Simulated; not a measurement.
# Where the states of GaSe bilayer lie

GaSe bilayer, with a = 3.742 Å in the plane. Computed with PBE (a plane-wave cutoff of 420 eV and 12 × 12 × 1 k-points). The curves are smoothed (Gaussian, σ = 0.13 eV). Zero is the top of the valence band.

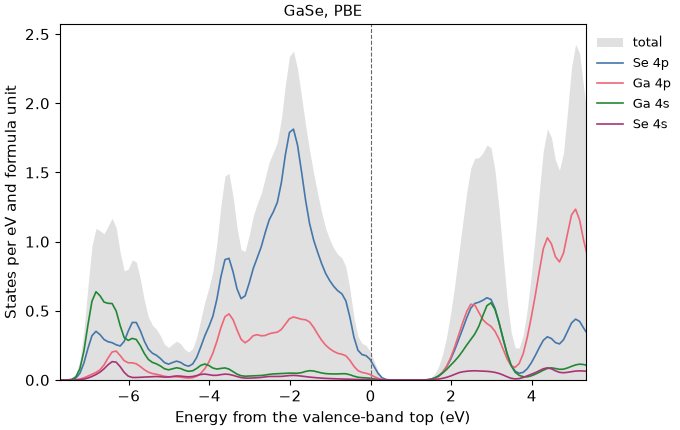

At the top of the valence band, within 1 eV of its edge, the states are mostly Se 4p (70 %) with Ga 4p (21 %). The gap is 1.7 eV wide. The tallest filled peak in the plot stands near −1.9 eV and is mostly Se 4p (76 %) with Ga 4p (19 %). The upper valence band spans 7.1 eV and holds 7 electrons per formula unit.

PBE as a rule gives too small a gap.

Run time: 20 s on 8 threads of Arm Neoverse N1, shared host (SCF, states at listed k-points, fields at the nuclei and DOS, PBE, GaSe, 8 atoms, k-mesh 12×12×1, cutoff 420 eV).
